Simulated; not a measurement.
# NaVF₃: spin-wave dispersion

NaVF₃ in the cubic space group Pm3̄m, with a = 4.168 Å. Magnons computed with PBEsol with a Hubbard term (U − J = 3.2 eV on V, a chosen value on which the result depends), from exchange couplings between the atomic moments.

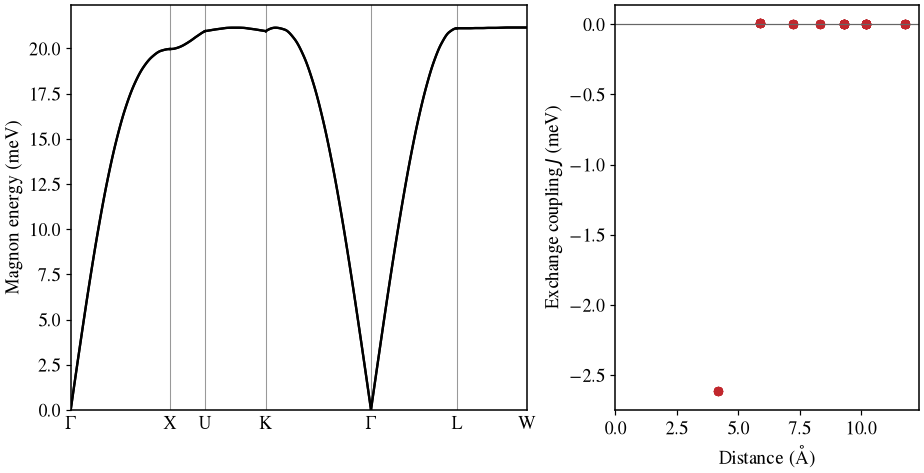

The order computed is antiferromagnetic, with moments of 2.24 μB on V. Of the magnetic orders that were compared for this material it has the lowest energy; the real crystal may still order differently. Two branches, one for each magnetic atom of the cell and coinciding, reach up to 21.2 meV, at W. From Γ towards X the energy starts out roughly in proportion to the wavevector, as it should in an antiferromagnet. The right-hand panel shows the strongest couplings. The largest, −2.6 meV between V atoms 4.17 Å apart, favours antiparallel moments. Energies are minus the sum of J e·e′ over all pairs, each counted twice, with unit vectors e. The energy of a magnon is set by couplings divided by the moment that turns. Here that is 3.0 μB an atom, more than the 2.2 μB inside the region counted as the atom: part of the spin density lies outside it. The path runs in the Brillouin zone of the magnetic cell, which is smaller than that of the crystal. The calculation knows no magnetic anisotropy, which would open a small gap at Γ.

The run says nothing on whether this crystal structure is the stable one.

Measured cost: 3.3 min on 4 threads of Arm Neoverse V2, shared host (SCF, exchange couplings and bands, from a saved state, PBEsol+U, spin-polarised, NaVF3, 10 atoms, k-mesh 4×8×8, cutoff 420 eV). The earlier runs whose files it reads are not counted.
